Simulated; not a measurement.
# La₂O₃: infrared and Raman lines

La₂O₃ in the trigonal space group P3̄m1; a = 3.883 Å and c = 5.951 Å. Zone-centre modes computed with LDA by linear response, at the computed lattice constants. Each line is drawn with a width of 12 cm⁻¹, chosen for the plot; the lines are those of transverse modes, and the longitudinal ones of polar modes lie higher.

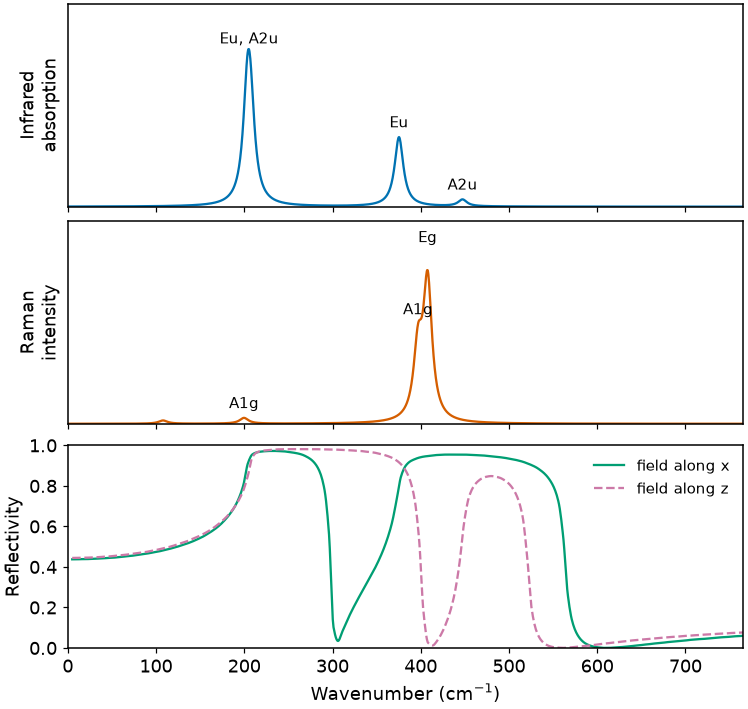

The primitive cell has five atoms, so there are 12 optical modes at the zone centre; they fall on eight frequencies. The strongest infrared line is the Eu one at 203.8 cm⁻¹. In the Raman spectrum the Eg mode at 407.8 cm⁻¹ stands out. No mode appears in both spectra, as must be in a crystal with inversion symmetry. With the field along x more than 80 % of the light is reflected from about 200 to 290 cm⁻¹ and from about 375 to 550 cm⁻¹: reststrahlen bands. The reflectivity treats each mode as an oscillator whose damping is assumed to be 2 % of its frequency.

Measured cost: 6.2 min on 4 threads of Arm Neoverse V2, shared host (DFPT phonons and Raman tensors, LDA, La2O3, 5 atoms, k-mesh 9×9×4, cutoff 420 eV).
